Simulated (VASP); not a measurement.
# Mg2Sn3C: cell size against the level of theory, part 3 of 4

Wanted: equilibrium cells of Mg2Sn3C at many levels, with their cost. The cell is invented: it takes the structure of a Materials Project entry for Mg5Ge (space group 155 there), with some of its atoms replaced by other elements, volume scaled by an estimate. It may not be a known or stable phase.

VASP 6.6.1, plane waves and PAW; the level of theory is named at each step.

Still holding for the runs below: The k-mesh is coarse for a metal.

So far. Step 2 (Rough relaxation of the start cell): It ends with a largest force of 0.036 eV/Å and a pressure of -0.12 GPa. Step 3 (Relaxation with PBE): It ends with a largest force of 0.003 eV/Å and a pressure of -0.04 GPa.

## 4. Relaxation with LDA

This step: LDA; plane waves and PAW (Sn_d, Mg, C); invented cell (VASP 6.6.1).

LDA, the lowest rung, knows the local density alone.

The input, INCAR:

```
SYSTEM = Mg2Sn3C
PREC = Accurate
ENCUT = 560
EDIFF = 1E-06
NELM = 100
ISMEAR = -1
SIGMA = 0.05
LREAL = .FALSE.
ALGO = Normal
GGA = CA
NBANDS = 31
LORBIT = 11
LWAVE = .FALSE.
LCHARG = .FALSE.
KPAR = 2
IBRION = 2
NSW = 60
ISIF = 3
EDIFFG = -0.01
```

The input, POSCAR:

```
Mg2Sn3C
1.0
    2.7286307028      1.5753752400      5.1036167495
   -2.7286307028      1.5753752400      5.1036167495
    0.0000000000     -3.1507514644      5.1036167467
Sn Mg C
3 2 1
Direct
    0.5000000000      0.1563111564      0.8436888436
    0.1563111564      0.8436888436      0.5000000000
    0.8436888436      0.5000000000      0.1563111564
    0.6661174648      0.6661174648      0.6661174648
    0.3338825352      0.3338825352      0.3338825352
    0.0000000000      0.0000000000      0.0000000000
```

The input, KPOINTS:

```
Automatic mesh
0
Gamma
5 5 5
0 0 0
```

The projector-augmented-wave data sets are Sn_d, Mg and C (PBE family, release 64).

Started as:

```
> mpirun -np 2 vasp_std
```

Output:

```text
[banner, memory and clock lines left out]
running    2 mpi-ranks, on    1 nodes
 distrk:  each k-point on    1 cores,    2 groups
 distr:  one band on    1 cores,    1 groups

 POSCAR found type information on POSCAR SnMgC
 POSCAR found :  3 types and       6 ions
|                                                                             |
|               ----> ADVICE to this user running VASP <----                  |
|                                                                             |
|     You enforced a specific xc type in the INCAR file but a different       |
|     [... a line on the potential file left out ...]
|     I HOPE YOU KNOW WHAT YOU ARE DOING!                                     |
|                                                                             |

 LDA part: xc-table for (Slater(with rela. corr.)+CA(PZ))
 , standard interpolation
 POSCAR, INCAR and KPOINTS ok, starting setup
 FFT: planning ... GRIDC
 FFT: planning ... GRID_SOFT
 FFT: planning ... GRID
 WAVECAR not read
 entering main loop
       N       E                     dE             d eps       ncg     rms          rms(c)
DAV:   1     0.446802866447E+03    0.44680E+03   -0.25492E+04  1185   0.226E+03
DAV:   2     0.366332406577E+02   -0.41017E+03   -0.40116E+03  1178   0.563E+02
DAV:   3    -0.197781244290E+02   -0.56411E+02   -0.54942E+02  1410   0.179E+02
DAV:   4    -0.230859291199E+02   -0.33078E+01   -0.32418E+01  1357   0.431E+01
DAV:   5    -0.232087042725E+02   -0.12278E+00   -0.12253E+00  1541   0.850E+00    0.568E+00
DAV:   6    -0.233052291129E+02   -0.96525E-01   -0.93168E+00  1702   0.122E+01    0.629E+00
DAV:   7    -0.221930290494E+02    0.11122E+01   -0.27717E+00  1522   0.513E+00    0.192E+00
DAV:   8    -0.221770004349E+02    0.16029E-01   -0.67962E-01  1291   0.349E+00    0.792E-01
DAV:   9    -0.221565305381E+02    0.20470E-01   -0.70645E-02  1416   0.142E+00    0.277E-01
DAV:  10    -0.221559582837E+02    0.57225E-03   -0.13136E-02  1554   0.611E-01    0.186E-01
DAV:  11    -0.221551916572E+02    0.76663E-03   -0.39571E-03  1446   0.297E-01    0.384E-02
DAV:  12    -0.221552367530E+02   -0.45096E-04   -0.74653E-04  1411   0.133E-01    0.217E-02
DAV:  13    -0.221552334681E+02    0.32849E-05   -0.85138E-05  1430   0.368E-02    0.711E-03
DAV:  14    -0.221552323174E+02    0.11507E-05   -0.10165E-05  1166   0.195E-02    0.227E-03
DAV:  15    -0.221552323942E+02   -0.76804E-07   -0.12211E-06   952   0.663E-03
   1 F= -.22155232E+02 E0= -.22138262E+02  d E =-.221552E+02
 curvature:   0.00 expect dE= 0.000E+00 dE for cont linesearch  0.000E+00
 trial: gam= 0.00000 g(F)=  0.803E-03 g(S)=  0.324E+00 ort = 0.000E+00 (trialstep = 0.100E+01)
 search vector abs. value=  0.324E+00
 bond charge predicted
       N       E                     dE             d eps       ncg     rms          rms(c)
DAV:   1    -0.255432736011E+02   -0.33880E+01   -0.66519E+01  1554   0.926E+01    0.929E+00
DAV:   2    -0.229551645020E+02    0.25881E+01   -0.69490E+00  1540   0.331E+01    0.429E+00
DAV:   3    -0.224827078060E+02    0.47246E+00   -0.16420E+00  1568   0.136E+01    0.178E+00
DAV:   4    -0.223984430995E+02    0.84265E-01   -0.24777E-01  1511   0.319E+00    0.681E-01
DAV:   5    -0.223751847789E+02    0.23258E-01   -0.68876E-02  1692   0.171E+00    0.183E-01
DAV:   6    -0.223750468049E+02    0.13797E-03   -0.61923E-03  1508   0.587E-01    0.109E-01
DAV:   7    -0.223747700541E+02    0.27675E-03   -0.65038E-04  1512   0.187E-01    0.330E-02
DAV:   8    -0.223747425105E+02    0.27544E-04   -0.11058E-04  1553   0.987E-02    0.113E-02
DAV:   9    -0.223747413547E+02    0.11558E-05   -0.16214E-05  1439   0.419E-02    0.282E-03
DAV:  10    -0.223747412865E+02    0.68190E-07   -0.94420E-07   829   0.111E-02
   2 F= -.22374741E+02 E0= -.22360553E+02  d E =-.219509E+00
[... from here on, the cycles between the ionic steps are left out ...]
   3 F= -.22393389E+02 E0= -.22379844E+02  d E =-.238156E+00
   4 F= -.22498192E+02 E0= -.22480152E+02  d E =-.104803E+00
   5 F= -.22610315E+02 E0= -.22596862E+02  d E =-.216926E+00
   6 F= -.22649035E+02 E0= -.22635361E+02  d E =-.387204E-01
   7 F= -.22649428E+02 E0= -.22635748E+02  d E =-.391129E-01
   8 F= -.22681901E+02 E0= -.22668814E+02  d E =-.324731E-01
   9 F= -.22720022E+02 E0= -.22709054E+02  d E =-.705945E-01
  10 F= -.22736577E+02 E0= -.22725805E+02  d E =-.165549E-01
  11 F= -.22787105E+02 E0= -.22776507E+02  d E =-.670822E-01
  12 F= -.22902988E+02 E0= -.22891928E+02  d E =-.182965E+00
  13 F= -.23160202E+02 E0= -.23142750E+02  d E =-.440180E+00
  14 F= -.22889033E+02 E0= -.22862516E+02  d E =-.169011E+00
  15 F= -.23221210E+02 E0= -.23205128E+02  d E =-.501187E+00
  16 F= -.23245950E+02 E0= -.23227080E+02  d E =-.525927E+00
  17 F= -.23263937E+02 E0= -.23247742E+02  d E =-.543914E+00
  18 F= -.23298664E+02 E0= -.23281045E+02  d E =-.347275E-01
  19 F= -.23299186E+02 E0= -.23281432E+02  d E =-.352489E-01
  20 F= -.23318814E+02 E0= -.23301673E+02  d E =-.196285E-01
  21 F= -.23332184E+02 E0= -.23316268E+02  d E =-.329980E-01
  22 F= -.23333478E+02 E0= -.23317292E+02  d E =-.342925E-01
  23 F= -.23346186E+02 E0= -.23330468E+02  d E =-.127081E-01
  24 F= -.23380099E+02 E0= -.23365424E+02  d E =-.466203E-01
  25 F= -.23417855E+02 E0= -.23404140E+02  d E =-.843767E-01
  26 F= -.23433471E+02 E0= -.23419836E+02  d E =-.156156E-01
  27 F= -.23450247E+02 E0= -.23436799E+02  d E =-.323915E-01
  28 F= -.23450469E+02 E0= -.23437034E+02  d E =-.326136E-01
  29 F= -.23456666E+02 E0= -.23443467E+02  d E =-.619777E-02
  30 F= -.23464601E+02 E0= -.23451875E+02  d E =-.141328E-01
  31 F= -.23461202E+02 E0= -.23449258E+02  d E =-.107334E-01
  32 F= -.23466215E+02 E0= -.23453808E+02  d E =-.157464E-01
  33 F= -.23467093E+02 E0= -.23454630E+02  d E =-.878412E-03
  34 F= -.23467120E+02 E0= -.23454668E+02  d E =-.905353E-03
  35 F= -.23467121E+02 E0= -.23454666E+02  d E =-.906152E-03
  36 F= -.23467121E+02 E0= -.23454668E+02  d E =-.906031E-03
 curvature:  -0.03 expect dE=-0.132E-05 dE for cont linesearch -0.249E-06
 ZBRENT: accuracy reached
 trial: gam=-0.04691 g(F)=  0.252E-05 g(S)=  0.353E-04 ort = 0.134E-03 (trialstep = 0.911E+00)
 search vector abs. value=  0.308E-04
 bond charge predicted
       N       E                     dE             d eps       ncg     rms          rms(c)
DAV:   1    -0.234672101466E+02   -0.88833E-04   -0.18408E-03  1367   0.298E-01    0.406E-02
DAV:   2    -0.234671694331E+02    0.40713E-04   -0.13955E-04  1539   0.161E-01    0.252E-02
DAV:   3    -0.234671526257E+02    0.16807E-04   -0.36691E-05  1735   0.529E-02    0.139E-02
DAV:   4    -0.234671470328E+02    0.55929E-05   -0.18043E-05  1629   0.398E-02    0.268E-03
DAV:   5    -0.234671473623E+02   -0.32952E-06   -0.58567E-06  1269   0.274E-02
  37 F= -.23467147E+02 E0= -.23454658E+02  d E =-.263581E-04
 ZBRENT: can't locate minimum, use default step
 trial-energy change:   -0.000026  1 .order   -0.000025   -0.000029   -0.000022
 step:   3.6458(harm=  3.8343)  dis= 0.00104  next Energy=   -23.467182 (dE=-0.605E-04)
 reached required accuracy - stopping structural energy minimisation
```

Elapsed: 15 min, on 2 MPI ranks of AMD EPYC 9R45, shared host; peak memory 0.62 GiB.

OUTCAR, selected parts (step 4):

```text
The static configuration has the point symmetry D_3 .

 Found     19 irreducible k-points:

   NELECT =      50.0000    total number of electrons

 E-fermi :   6.7011

 k-point     1 :       0.0000    0.0000    0.0000
  band No.  band energies     occupation
    ...
     22       3.0836      2.00000
     23       5.0160      2.00000
     24       5.4800      2.00000
     25       5.4800      2.00000
     26       5.6122      2.00000
     27       8.2460      0.00000
     28       8.2460      0.00000
     29       9.5920      0.00000
     30       9.5920      0.00000
     31       9.7496      0.00000

 k-point     2 :       0.2000    0.0000    0.0000
  band No.  band energies     occupation
    ...
     21       3.0818      2.00000
     22       4.2562      2.00000
     23       4.6398      2.00000
     24       5.0921      2.00000
     25       5.2174      2.00000
     26       7.1562      0.00022
     27       7.6339      0.00000
     28       7.9195      0.00000
     29       8.5915      0.00000
     30       9.8410      0.00000
    ...

  Total        0.0177378      0.0177378     -0.0431202      0.0000000      0.0000000      0.0000000
  in kB        0.2316420      0.2316420     -0.5631156      0.0000000      0.0000000      0.0000000
  external PRESSURE =      -0.0332772 kB  Pullay stress =       0.0000000 kB

  energy-cutoff  :      560.00
  volume of cell :      122.69
      direct lattice vectors                 reciprocal lattice vectors
     3.139723584  1.812719844  3.592693706     0.159249688  0.091942856  0.092780901
    -3.139723584  1.812719844  3.592693706    -0.159249688  0.091942856  0.092780901
    -0.000000000 -3.625440477  3.592693599     0.000000000 -0.183885717  0.092780881

 POSITION                                       TOTAL-FORCE (eV/Angst)
 -----------------------------------------------------------------------------------
      1.33427     -2.31102      5.38904        -0.000662      0.001146      0.000000
     -2.66854     -0.00000      5.38904         0.001323     -0.000000      0.000000
      1.33427      2.31102      5.38904        -0.000662     -0.001146     -0.000000
     -0.00000     -0.00000      6.76391         0.000000      0.000000     -0.001446
     -0.00000     -0.00000      4.01417        -0.000000     -0.000000      0.001446
      0.00000      0.00000      0.00000        -0.000000     -0.000000      0.000000
 -----------------------------------------------------------------------------------
    total drift:                                0.000002     -0.000000      0.000000

  FREE ENERGIE OF THE ION-ELECTRON SYSTEM (eV)
  ---------------------------------------------------
  free  energy   TOTEN  =       -23.4671473623 eV

  energy  without entropy=      -23.4421686018  energy(sigma->0) =      -23.45465798

 total charge
# of ion       s       p       d       tot
------------------------------------------
    1        1.232   1.057  10.006  12.294
    2        1.232   1.057  10.006  12.294
    3        1.232   1.057  10.006  12.294
    4        0.216   0.140   0.024   0.380
    5        0.216   0.140   0.024   0.380
    6        0.954   1.162   0.000   2.116
--------------------------------------------------
tot          5.080   4.613  30.065  39.758

[... 8 parts as in an earlier step ...]

[... 5 further parts left out ...]
```

The PAW data sets were made with PBE, though LDA sets exist; this is a small mismatch.

Relaxation path (22 of 37):

```csv
step,energy less that of the first step (eV),largest force (eV/Å),pressure (GPa),volume (Å³)
1,0.0000,0.0733,-3.74,131.63
3,-0.2382,0.0400,1.55,119.06
4,-0.3430,0.0844,1.27,119.25
6,-0.4938,0.2865,-1.10,124.17
8,-0.5267,0.2577,-0.53,123.07
10,-0.5813,0.7070,0.77,121.47
11,-0.6319,0.7101,0.43,122.25
13,-1.0050,0.6439,-1.41,126.50
15,-1.0660,0.6005,-1.88,127.60
16,-1.0907,0.1876,-2.84,129.41
18,-1.1434,0.2088,-1.80,126.89
20,-1.1636,0.2188,-1.08,125.17
22,-1.1782,0.2467,0.32,122.39
23,-1.1910,0.2402,0.43,122.12
25,-1.2626,0.1819,1.65,119.65
27,-1.2950,0.2824,-0.12,122.93
28,-1.2952,0.2946,-0.30,123.25
30,-1.3094,0.0966,-0.34,123.35
32,-1.3110,0.0072,-0.40,123.40
34,-1.3119,0.0042,-0.02,122.69
35,-1.3119,0.0047,0.05,122.66
37,-1.3119,0.0014,0.00,122.69
```

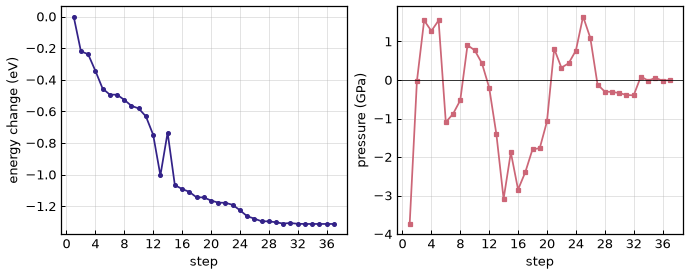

Energy and pressure along the relaxation.

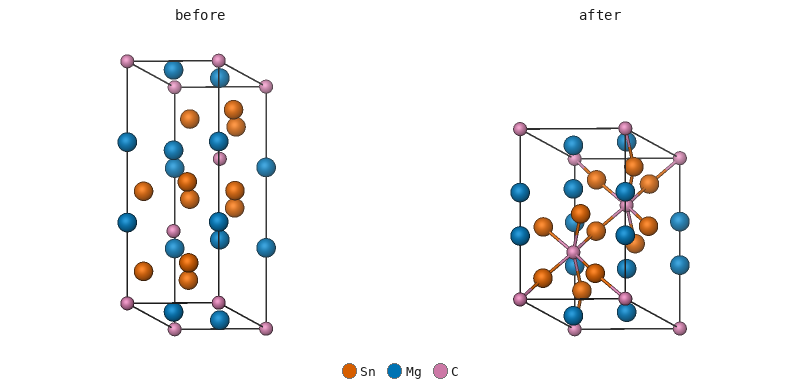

Before and after, at one scale. Bonds to atoms that aren't drawn are left out.

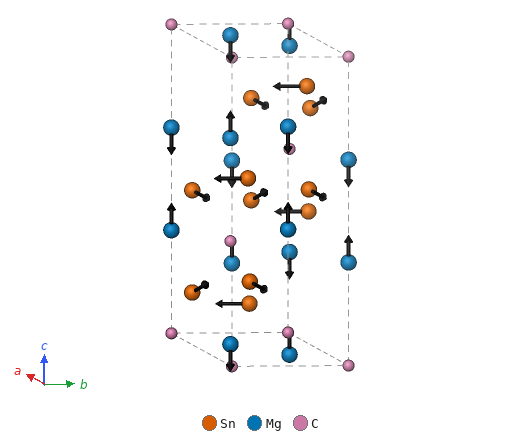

Displacements in the relaxation, exaggerated, measured against the changing cell; the longest in the cell stands for 0.51 Å. Some periodic images of atoms are drawn too.

```csv
cell as run,before,after,change
a (Å),5.998,5.104,-14.9 %
b (Å),5.998,5.104,-14.9 %
c (Å),5.998,5.104,-14.9 %
α (°),54.12,75.92,+40.3 %
β (°),54.12,75.92,+40.3 %
γ (°),54.12,75.92,+40.3 %
volume (Å³/atom),21.94,20.45,-6.8 %
```

The atoms that moved most (Å, as changes of fractional coordinates times the final cell):

```csv
atom,dx,dy,dz,length
Sn2,-0.510,0.000,0.000,0.510
Sn1,0.255,-0.442,0.000,0.510
Sn3,0.255,0.442,0.000,0.510
Mg4,0.000,0.000,-0.416,0.416
Mg5,0.000,0.000,0.416,0.416
```

Final coordinates:

```xyz
6
Lattice="3.1397 1.8127 3.5927 -3.1397 1.8127 3.5927 0.0000 -3.6254 3.5927" Properties=species:S:1:pos:R:3 pbc="T T T"
Sn    1.3343   -2.3110    5.3890
Sn   -2.6685    0.0000    5.3890
Sn    1.3343    2.3110    5.3890
Mg    0.0000    0.0000    6.7639
Mg    0.0000    0.0000    4.0142
C     0.0000    0.0000    0.0000
```

Numbers from this step:

| Item | Value |
| --- | --- |
| free energy (TOTEN) | -23.47 eV |
| energy at zero smearing | -23.45 eV |
| Fermi energy | 6.701 eV |
| pressure | -0.003328 GPa |
| SCF cycles over all ionic steps | 305 |

It ends at 20.45 Å³/atom, -6.8 % from the start, with 0.00 GPa left.

## 5. Relaxation with PBEsol

This step: PBEsol; plane waves and PAW (Sn_d, Mg, C); invented cell (VASP 6.6.1).

PBEsol restores the gradient expansion of exchange and is tuned for the cells of solids.

INCAR, as its differences from that of step 4:

```diff
@@ -9,3 +9,3 @@
 ALGO = Normal
-GGA = CA
+GGA = PS
 NBANDS = 31
```

POSCAR is that of step 4.

KPOINTS is that of step 4.

Started as:

```
> mpirun -np 2 vasp_std
```

Output:

```text
[banner, memory and clock lines left out]
running    2 mpi-ranks, on    1 nodes
[...]
[... a notice as in an earlier step ...]

 LDA part: xc-table for (Slater+PW92), standard interpolation
 POSCAR, INCAR and KPOINTS ok, starting setup
[...]
entering main loop
       N       E                     dE             d eps       ncg     rms          rms(c)
DAV:   1     0.446483266283E+03    0.44648E+03   -0.25543E+04  1185   0.227E+03
DAV:   2     0.373679781800E+02   -0.40912E+03   -0.40010E+03  1178   0.565E+02
DAV:   3    -0.185710552719E+02   -0.55939E+02   -0.54474E+02  1403   0.178E+02
DAV:   4    -0.218011457641E+02   -0.32301E+01   -0.31685E+01  1364   0.426E+01
[...]
DAV:  12    -0.209426161209E+02   -0.42252E-04   -0.62488E-04  1513   0.118E-01    0.218E-02
DAV:  13    -0.209426101380E+02    0.59829E-05   -0.66455E-05  1409   0.323E-02    0.420E-03
DAV:  14    -0.209426099005E+02    0.23753E-06   -0.74900E-06  1159   0.147E-02
   1 F= -.20942610E+02 E0= -.20925684E+02  d E =-.209426E+02
[... from here on, the cycles between the ionic steps are left out ...]
   2 F= -.21081064E+02 E0= -.21066319E+02  d E =-.138454E+00
   3 F= -.21121011E+02 E0= -.21106122E+02  d E =-.178401E+00
   5 F= -.21295909E+02 E0= -.21282188E+02  d E =-.174898E+00
   7 F= -.21324111E+02 E0= -.21309958E+02  d E =-.276913E-01
   9 F= -.21357428E+02 E0= -.21344671E+02  d E =-.200636E-01
  11 F= -.21407352E+02 E0= -.21396606E+02  d E =-.178570E-01
  13 F= -.21578137E+02 E0= -.21567255E+02  d E =-.188641E+00
  15 F= -.21019323E+02 E0= -.20999619E+02  d E =0.370172E+00
  17 F= -.21932908E+02 E0= -.21916839E+02  d E =-.543413E+00
  19 F= -.21973921E+02 E0= -.21957312E+02  d E =-.584426E+00
  21 F= -.21950736E+02 E0= -.21934954E+02  d E =0.237580E-01
  23 F= -.22021739E+02 E0= -.22006050E+02  d E =-.329549E-01
  25 F= -.22061969E+02 E0= -.22046449E+02  d E =-.137967E-01
  27 F= -.22078267E+02 E0= -.22063487E+02  d E =-.162853E-01
  29 F= -.22099916E+02 E0= -.22087454E+02  d E =-.832758E-02
  31 F= -.22101936E+02 E0= -.22089458E+02  d E =-.139246E-02
  33 F= -.22101965E+02 E0= -.22089476E+02  d E =-.291279E-04
  34 F= -.22101992E+02 E0= -.22089507E+02  d E =-.559412E-04
  35 F= -.22101991E+02 E0= -.22089507E+02  d E =-.552388E-04
[...]
reached required accuracy - stopping structural energy minimisation
```

Run time: 15 min. Hardware: 2 MPI ranks; peak memory 0.76 GiB; 31 min of CPU time.

Parts of OUTCAR (step 5):

```text
  Total        0.0206352      0.0206352      0.0215070      0.0000000     -0.0000000     -0.0000000
  in kB        0.2623559      0.2623559      0.2734402      0.0000000     -0.0000000     -0.0000000
  external PRESSURE =       0.2660507 kB  Pullay stress =       0.0000000 kB

 POSITION                                       TOTAL-FORCE (eV/Angst)
 -----------------------------------------------------------------------------------
      1.35419     -2.34553      5.46177        -0.003975      0.006885      0.000000
     -2.70839     -0.00000      5.46177         0.007950     -0.000000     -0.000000
      1.35419      2.34553      5.46177        -0.003975     -0.006885     -0.000000
     -0.00000     -0.00000      6.85070         0.000000      0.000000     -0.002522
     -0.00000     -0.00000      4.07283        -0.000000     -0.000000      0.002522
     -3.16080      1.82489      3.64118        -0.000000     -0.000000      0.000000
 -----------------------------------------------------------------------------------
    total drift:                                0.000002     -0.000000      0.000000

  FREE ENERGIE OF THE ION-ELECTRON SYSTEM (eV)
  ---------------------------------------------------
  free  energy   TOTEN  =       -22.1019914638 eV

  energy  without entropy=      -22.0770216340  energy(sigma->0) =      -22.08950655

[... 2 parts as in an earlier step ...]

[... 2 further parts left out ...]
[key lines of the parts left out:]
E-fermi :   6.5773
```

The PAW data sets were made with PBE, which is usual practice but a small mismatch for other functionals.

[end of part 3 of 4]

[Lines on the potential files, build, host, timing and source positions are cut from VASP's logs without a mark.]

[Logs are printed without paths, hosts, clocks, repeated set-up lines and the standing remarks that a program may print on its own settings, such as how far it seeks lower states.]

[Hosts, paths, dates, database ids (printed as entryN), source tags and the programs' standing remarks are cut or masked in the printed files.]

[A measured line is paired with the nearest computed mode of its activity, which favours agreement.]

[In band tables of VASP the shares of atoms and orbitals are scaled to a sum of 1 inside the atoms' spheres.]
